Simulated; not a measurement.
# CH2Al (doublet): correlated methods under varied settings

What do other methods and options give for CH2Al (doublet) at this geometry, and how long do they take?

Computed with an electronic-structure code, Gaussian basis. Level: the settings change from run to run.

15 further runs of the same task are left out: 4 for a known fault of the program, 5 that didn't finish, 6 set aside as unsound or not needed.

## 1. The geometry

The geometry is a PBE0/def2-TZVP stationary point (not a proven minimum) of the parent state, kept for this charge and spin.

4 atoms, charge 0, spin multiplicity 2.

Atoms are counted from 1 here; the program's logs count them from 0.

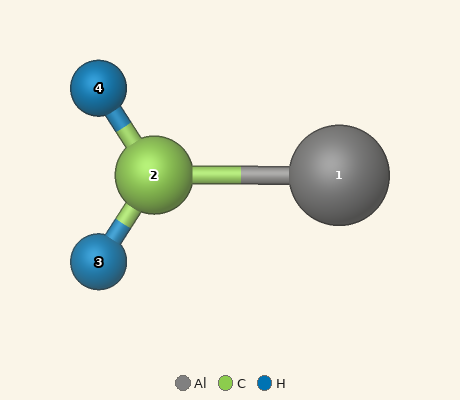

The geometry (aluminium grey, carbon green, hydrogen blue); atoms are numbered from 1 in the order of the file.

## 2. BCCD(T) on UHF/6-31G

in.yaml

```yaml
crystal:
  periodic: [false, false, false]
  atoms:
    - {symbol: Al, position_ang: [0.000000, 0.000000, 0.695038]}
    - {symbol: C, position_ang: [0.000000, 0.000000, -1.252764]}
    - {symbol: H, position_ang: [0.000000, 0.916303, -1.838714]}
    - {symbol: H, position_ang: [0.000000, -0.916304, -1.838714]}
basis:
  gaussian: {orbitals: 6-31G}
magnetization: {spin_polarized: true, initial_magnetization: 1}
correlation: {method: bccd_t, electrons: outside_noble_gas}
accuracy: high
scf: {lower_state_search: light}
```

The run is started by

```sh
dft run in.yaml --threads 1 --pin off --events-out ev --progress --plain --max-ram 2393MiB
```

Log, shortened:

```text
Functional definition: HF
  name "HF"
  cite "Fock, Z. Phys. 61, 126 (1930) doi:10.1007/BF01340294"
  parent pbe
[...]
606 factors; integrals over basis functions are off by at most 3.7e-9 eV
[...]
mean field -7642.12519529 eV, -280.8429209085 hartree, gradient 1.5e-8 eV, S^2 0.759734; 20 other end points of the search recorded, 0 dependent functions left out
determinant -7642.12519529 eV, -280.8429209085 hartree, with singles and doubles -7645.51898563 eV, -280.9676404031 hartree
determinant -7641.06716998 eV, -280.8040391954 hartree, with singles and doubles -7644.59800218 eV, -280.9337948855 hartree
determinant -7640.69675075 eV, -280.7904265399 hartree, with singles and doubles -7644.57987689 eV, -280.9331287933 hartree
determinant -7640.59445246 eV, -280.7866671471 hartree, with singles and doubles -7643.46198052 eV, -280.8920468596 hartree
determinant -7640.50277645 eV, -280.7832981159 hartree, with singles and doubles -7644.63989256 eV, -280.9353343287 hartree
determinant -7639.88064169 eV, -280.7604350849 hartree, with singles and doubles -7643.27922879 eV, -280.8853308574 hartree
determinant -7639.54527081 eV, -280.7481104324 hartree, with singles and doubles -7643.22113978 eV, -280.8831961254 hartree
determinant -7638.99824037 eV, -280.7280074346 hartree, with singles and doubles -7642.58836296 eV, -280.8599420064 hartree
6 core orbitals not correlated: weight in the atoms' cores, before any rotation towards them, 1.000 or more for the frozen orbitals, at most 0.000 for the correlated occupied ones
reference -7642.12519529 eV, -280.8429209085 hartree; 5, 4 occupied and 15, 16 virtual orbitals, 606 factors
second order -2.66885098 eV of doubles, -0.00000000 eV of singles
cycle   1  -3.39092677 eV  change    2.9e-3 eV  update   2.5e-3
[...]
cycle  20  -3.39046023 eV  change  -6.7e-10 eV  update  9.5e-10
perturbative correction -0.06500307 eV, -0.0023888189 hartree
Total energy: -7645.58065859 eV, -280.9699068426 hartree
```

Run time: 2.5 s. Hardware: 1 thread of Arm Neoverse V2, shared host.

From the report: ⟨S²⟩ of the determinant 0.760 (pure doublet: 0.75); correlation -3.4555 eV; largest double amplitude 0.11.

## 3. NEVPT2(3,3)/6-31G

Changes to in.yaml since step 2:

```diff
@@ -9,5 +9,4 @@
   gaussian: {orbitals: 6-31G}
-magnetization: {spin_polarized: true, initial_magnetization: 1}
-correlation: {method: bccd_t, electrons: outside_noble_gas}
-accuracy: high
-scf: {lower_state_search: light}
+magnetization: {spin_polarized: false, initial_magnetization: 1}
+correlation: {method: sc_nevpt2, electrons: all, active_space: {window: {electrons: 3, orbitals: 3}}}
+scf: {lower_state_search: full}
```

The command is unchanged.

Log, shortened:

```text
Functional definition: HF
  name "HF"
  cite "Fock, Z. Phys. 61, 126 (1930) doi:10.1007/BF01340294"
  parent pbe
[...]
329 factors; integrals over basis functions are off by at most 2.7e-4 eV
[...]
mean field -7642.06404417 eV, -280.8406736461 hartree, gradient 2.2e-6 eV, S^2 0.750000; 13 other end points of the search recorded, 0 dependent functions left out
reference -7642.06404417 eV, -280.8406736461 hartree; 11, 10 occupied and 15, 16 virtual orbitals, 329 factors
state -7642.50950394 eV, -280.8570439909 hartree
state -7642.50950394 eV, -280.8570439909 hartree; corrected -7644.96689701 eV, -280.9473515204 hartree
state -7642.40367873 eV, -280.8531549861 hartree
state -7642.40367873 eV, -280.8531549861 hartree; corrected -7644.96984924 eV, -280.9474600131 hartree
state -7642.40367873 eV, -280.8531549861 hartree; corrected -7644.96984924 eV, -280.9474600131 hartree
the orbitals are reached from a further start. From the first start the search ends at -7642.50950227 eV, -280.8570439293 hartree
WARN: the results are in doubt because another end's mean lies 0.106 eV lower, and its corrected mean 0.003 eV higher
Total energy: -7644.96984924 eV, -280.9474600131 hartree
In doubt: another end's mean lies 0.106 eV lower, and its corrected mean 0.003 eV higher
```

Run time: 0.81 s. Hardware: 1 thread of Arm Neoverse V2, shared host.

From the report: 2 determinants; active occupations 1.94, 1.00, 0.06. The program marks this result as in doubt; its last lines say why.

## 4. CCSD(T) on ROHF/6-31G

Changes to in.yaml since step 3:

```diff
@@ -10,3 +10,2 @@
 magnetization: {spin_polarized: false, initial_magnetization: 1}
-correlation: {method: sc_nevpt2, electrons: all, active_space: {window: {electrons: 3, orbitals: 3}}}
-scf: {lower_state_search: full}
+correlation: {method: ccsd_t, electrons: all}
```

Launched as before.

Log, shortened:

```text
Functional definition: HF
  name "HF"
  cite "Fock, Z. Phys. 61, 126 (1930) doi:10.1007/BF01340294"
  parent pbe
[...]
329 factors; integrals over basis functions are off by at most 2.7e-4 eV
[...]
mean field -7642.06404417 eV, -280.8406736461 hartree, gradient 2.2e-6 eV, S^2 0.750000; 8 other end points of the search recorded, 0 dependent functions left out
[...]
determinant -7642.06404417 eV, -280.8406736461 hartree, with singles and doubles -7645.63955806 eV, -280.9720713579 hartree
determinant -7640.40404163 eV, -280.7796696779 hartree, with singles and doubles -7644.75618128 eV, -280.9396078601 hartree
determinant -7636.71597298 eV, -280.6441356550 hartree, with singles and doubles -7641.55402726 eV, -280.8219308704 hartree
reference -7642.06404417 eV, -280.8406736461 hartree; 11, 10 occupied and 15, 16 virtual orbitals, 329 factors
second order -2.81615337 eV of doubles, -0.03107578 eV of singles
cycle   1  -3.57558042 eV  change   -6.7e-5 eV  update   5.1e-4
[...]
cycle   6  -3.57584619 eV  change   -4.2e-6 eV  update   4.3e-6
perturbative correction -0.06516677 eV, -0.0023948345 hartree
Total energy: -7645.70505712 eV, -280.9744784042 hartree
```

It took 1.4 s on 1 thread of Arm Neoverse V2, shared host.

From the report: correlation -3.6410 eV; T1 0.012; largest double amplitude 0.11.

## 5. CCSD(T) on UHF/STO-3G

Changes to in.yaml since step 4:

```diff
@@ -8,4 +8,6 @@
 basis:
-  gaussian: {orbitals: 6-31G}
-magnetization: {spin_polarized: false, initial_magnetization: 1}
-correlation: {method: ccsd_t, electrons: all}
+  gaussian: {orbitals: STO-3G}
+magnetization: {spin_polarized: true, initial_magnetization: 1}
+correlation: {method: ccsd_t, electrons: outside_noble_gas, diis_vectors: 1}
+scf: {lower_state_search: off}
+output: {forces: true}
```

Launched as before.

Log, shortened:

```text
Functional definition: HF
  name "HF"
  cite "Fock, Z. Phys. 61, 126 (1930) doi:10.1007/BF01340294"
  parent pbe
[...]
183 factors; integrals over basis functions are off by at most 8.7e-5 eV
[...]
mean field -7550.34008364 eV, -277.4698802695 hartree, gradient 4.9e-7 eV, S^2 0.764714; 0 other end points of the search recorded, 0 dependent functions left out
6 core orbitals not correlated: weight in the atoms' cores, before any rotation towards them, 1.000 or more for the frozen orbitals, at most 0.000 for the correlated occupied ones
reference -7550.34008364 eV, -277.4698802695 hartree; 5, 4 occupied and 5, 6 virtual orbitals, 183 factors
second order -1.53445719 eV of doubles, -0.00000000 eV of singles
cycle   1  -1.99204825 eV  change   -4.6e-1 eV  update   6.7e-2
[...]
cycle  17  -2.31363287 eV  change   -5.4e-7 eV  update   3.8e-7
perturbative correction -0.01637321 eV, -0.0006017044 hartree
[...]
Total energy: -7552.67008972 eV, -277.5555064136 hartree
Atom 0 at     0.000000     0.000000     0.695038 Å, force    -0.000000     0.000000     0.385842 eV/Å
Atom 1 at     0.000000     0.000000    -1.252764 Å, force    -0.000000     0.000000     1.588488 eV/Å
Atom 2 at     0.000000     0.916303    -1.838714 Å, force     0.000000     0.534178    -0.987165 eV/Å
Atom 3 at     0.000000    -0.916304    -1.838714 Å, force     0.000000    -0.534178    -0.987165 eV/Å
Dipole moment:     0.000000     0.000000     0.275173 e Å
Checks for a lower state left out: starts, cluster_reference, orbital_swaps, neighbouring_geometries, increment
```

It took 0.21 s on 1 thread of Arm Neoverse V2, shared host.

From the report: ⟨S²⟩ of the determinant 0.765 (pure doublet: 0.75); correlation -2.3300 eV; T1 0.010; largest double amplitude 0.10.

## 6. CASSCF(9,7)/6-31G

in.yaml

```yaml
crystal:
  periodic: [false, false, false]
  atoms:
    - {symbol: Al, position_ang: [0.000000, 0.000000, 0.695038]}
    - {symbol: C, position_ang: [0.000000, 0.000000, -1.252764]}
    - {symbol: H, position_ang: [0.000000, 0.916303, -1.838714]}
    - {symbol: H, position_ang: [0.000000, -0.916304, -1.838714]}
basis:
  gaussian: {orbitals: 6-31G}
magnetization: {spin_polarized: false, initial_magnetization: 1}
correlation: {active_space: {window: {electrons: 9, orbitals: 7}}}
scf: {lower_state_search: full}
```

Same command.

Log, shortened:

```text
Functional definition: HF
  name "HF"
  cite "Fock, Z. Phys. 61, 126 (1930) doi:10.1007/BF01340294"
  parent pbe
[...]
329 factors; integrals over basis functions are off by at most 2.7e-4 eV
[...]
mean field -7642.06404417 eV, -280.8406736461 hartree, gradient 2.3e-6 eV, S^2 0.750000; 13 other end points of the search recorded, 0 dependent functions left out
reference -7642.06404417 eV, -280.8406736461 hartree; 11, 10 occupied and 15, 16 virtual orbitals, 329 factors
state -7643.07521968 eV, -280.8778336608 hartree
[...]
Total energy: -7643.07521968 eV, -280.8778336608 hartree
```

Run time: 7.5 s. Hardware: 1 thread of Arm Neoverse V2, shared host.

From the report: 735 determinants; active occupations 2.00, 2.00, 1.98, 1.98, 1.00, 0.02, 0.02.

## 7. CCSD/6-31++G**

in.yaml

```yaml
crystal:
  periodic: [false, false, false]
  atoms:
    - {symbol: Al, position_ang: [0.000000, 0.000000, 0.695038]}
    - {symbol: C, position_ang: [0.000000, 0.000000, -1.252764]}
    - {symbol: H, position_ang: [0.000000, 0.916303, -1.838714]}
    - {symbol: H, position_ang: [0.000000, -0.916304, -1.838714]}
basis:
  gaussian: {orbitals: "6-31++G**"}
magnetization: {spin_polarized: true, initial_magnetization: 1}
hamiltonian: {xc: {name: r2SCAN}}
correlation: {method: ccsd, electrons: outside_noble_gas}
```

Launched as before.

Log, shortened:

```text
Functional definition: r2SCAN
  name "r2SCAN"
  cite "Furness, Kaplan, Ning, Perdew & Sun, J. Phys. Chem. Lett. 11, 8208 (2020) doi:10.1021/acs.jpclett.0c02405"
  cite "Furness, Kaplan, Ning, Perdew & Sun, J. Phys. Chem. Lett. 11, 9248 (2020) doi:10.1021/acs.jpclett.0c03077"
  parent r2scan
[...]
466 factors; integrals over basis functions are off by at most 1.0e-3 eV
[...]
mean field -7662.04114170 eV, -281.5748184394 hartree, gradient 1.8e-6 eV, S^2 0.755808; 7 other end points of the search recorded, 0 dependent functions left out
6 core orbitals not correlated: weight in the atoms' cores, before any rotation towards them, 1.000 or more for the frozen orbitals, at most 0.000 for the correlated occupied ones
reference -7642.66801759 eV, -280.8628692601 hartree; 5, 4 occupied and 43, 44 virtual orbitals, 466 factors
second order -4.59365442 eV of doubles, -0.11599863 eV of singles
cycle   1  -5.18182886 eV  change   -4.7e-1 eV  update   6.8e-2
[...]
cycle  11  -5.43863507 eV  change    3.0e-7 eV  update   4.7e-6
Total energy: -7648.10665267 eV, -281.0627354127 hartree
```

Wall time 12 s (1 thread of Arm Neoverse V2, shared host).

From the report: ⟨S²⟩ of the determinant 0.756 (pure doublet: 0.75); correlation -5.4386 eV; T1 0.014; largest double amplitude 0.07. The orbitals are Kohn-Sham ones, so correlation energy and T1 don't compare with those on Hartree-Fock orbitals.

## 8. The runs in one table

Where basis and cores are those of an earlier RCCSDTQ/6-31G run (-7645.5990 eV), and the state is the same kind, the miss against it is given. † marks a result that the program doubts.

```
                              level         correlated  functions  energy (eV)  from RCCSDTQ (meV)    time
               BCCD(T) on UHF/6-31G  outside noble gas         26   -7645.5807                18.4   2.5 s
                NEVPT2(3,3)/6-31G †                all         26   -7644.9698                      0.81 s
              CCSD(T) on ROHF/6-31G                all         26   -7645.7051                       1.4 s
              CCSD(T) on UHF/STO-3G  outside noble gas         16   -7552.6701                      0.21 s
                  CASSCF(9,7)/6-31G                            26   -7643.0752              2523.8   7.5 s
CCSD/6-31++G** (on r2SCAN orbitals)  outside noble gas         54   -7648.1067                        12 s
```

## 9. Outcome

| quantity | value |
| --- | --- |
| runs | 6 |
| quickest | CCSD(T) on UHF/STO-3G, 0.21 s |
| slowest | CCSD/6-31++G** (on r2SCAN orbitals), 12 s |

In words: Total energies in different bases, with other cores or another treatment of relativity can't be set against each other. CCSD/6-31++G** (on r2SCAN orbitals) took 57 times as long as CCSD(T) on UHF/STO-3G; the jobs differ in more than the method. Hartree-Fock, CASSCF and CASCI lack dynamic correlation by design.
